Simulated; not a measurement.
## AlN (P6_3mc): energy less the reference against volume, fitted and tested on a withheld row

The database entry behind the starting cell differs from later determinations by our own check (inner coordinate u about 0.002 short), so it need not match the best structure at ambient conditions.

System: AlN (P6_3mc), 2 N and 2 Al in the cell. From the study “AlN (P6_3mc): zone-centre modes under pressure”.

Method: DFT LDA, scalar-relativistic, plane waves, PAW; PAW set soft_1. Settings shared by all rows: cutoff 420 eV, 9×9×6 k-mesh. The PAW files were made for PBE; the program adapts parts of them to the functional of the run, but their partial waves stay those of PBE, an approximation that was not tested in this session. Only the zone centre was solved, so an instability at another wavevector cannot show here.

Each row is one cell with its response, relaxed at fixed volume as far as symmetry leaves anything free; energies are extrapolated to zero smearing, and E0 is that at rest; the axis is the Cartesian z axis of the cell; shape and atoms are relaxed in each cell where symmetry leaves them free.

Results; the value marked ? is withheld:

```tsv
volume (Å³/atom)	energy less the reference (meV/atom)
9.1886	79.15
9.3928	?
9.597	26.59
9.8012	11.44
10.005	2.77
10.107	0.68
10.21	0.00
10.414	2.60
10.618	10.07
10.822	21.95
```

Q: Choose a law, fit it, and give the withheld energy less the reference (volume = 9.3928 Å³/atom).

**Law.** Energy against volume follows the Birch–Murnaghan form, which is a polynomial in the Eulerian strain: third order, a cubic in t = (V/10.107)^(−2/3) − 1. In symbols, E = c0 + c1 t + c2 t² + c3 t³, with energy less the reference in meV/atom.

**Fit.** Least squares on 9 rows gives c0 = 0.685, c1 = 204.595, c2 = 15237.3 and c3 = -1639.26.

```tsv
volume (Å³/atom)	t	computed	fit	computed − fit
9.1886	0.06557	79.15	79.150	0.000
9.597	0.035121	26.59	26.595	-0.005
9.8012	0.020693	11.44	11.429	0.011
10.005	0.0067851	2.77	2.774	-0.004
10.107	0	0.68	0.685	-0.005
10.21	-0.0067368	0.00	-0.001	0.001
10.414	-0.019751	2.60	2.601	-0.001
10.618	-0.032347	10.07	10.066	0.004
10.822	-0.044546	21.95	21.952	-0.002
```

The slope vanishes at t = -0.006706, so the minimum lies at V = 10.107 × (1 + t)^(−3/2) = 10.21 Å³/atom. There B = V d²E/dV² = (4/9)(1 + t)² (d²E/dt²) / V = 210 GPa.

**Prediction.** At volume = 9.3928 Å³/atom, t = 0.05007, so the law predicts 48.923 meV/atom. The computed value is 48.95 meV/atom, 0.027 above the prediction. The row lies between fitted rows, so this is an interpolation. The miss is 5.7 times the rms residual of the fit, 0.005.

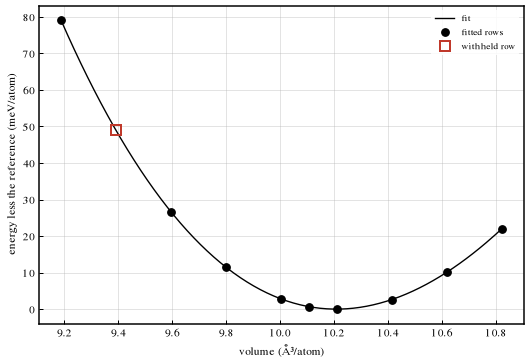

The rows, the fitted law and the withheld row.

Wall times in the study that this comes from, which may hold more runs than are used here (LDA, AlN, 4 atoms, k-mesh 9×9×6, cutoff 420 eV), all on 8 threads of AMD EPYC 7B13 (Zen 3), shared host:

| run | runs | wall time |
| --- | --- | --- |
| cell relaxation | 11 | 0.87 to 3.6 s each |
| DFPT phonons and Raman tensors | 1 | 52 s |
| DFPT phonons | 9 | 9.9 to 11 s each |

[Logs are printed without paths, hosts, clocks, repeated set-up lines and the standing remarks that a program may print on its own settings, such as how far it seeks lower states.]

[Hosts, paths, dates, database ids (printed as entryN), source tags and the programs' standing remarks are cut or masked in the printed files.]
